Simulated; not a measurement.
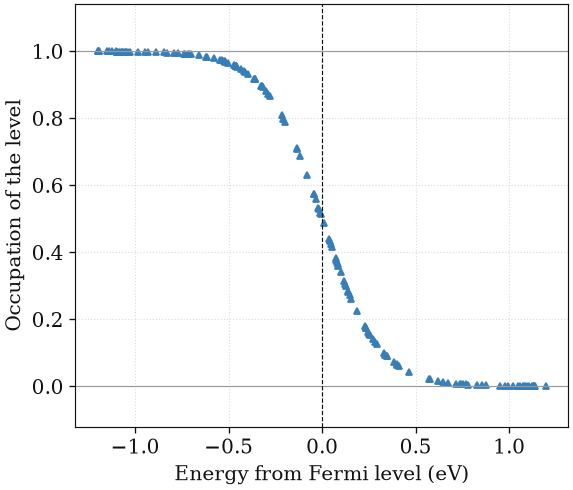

Occupations of the one-electron levels of the k mesh against their energy, from a run on GdZn, space group Pm-3m, 4 atoms in the cell, with the program.

> Name the smearing function and its width.

Fermi-Dirac smearing with a width of 0.15 eV. The occupations stay between 0 and 1 and have long exponential tails; the slope at the Fermi level is 1/(4 × width).

Timing: the run behind this (4 atoms in its input) needed 68 s of wall time on one thread of Arm Neoverse V1. The host was shared with other jobs. The program was a development build.
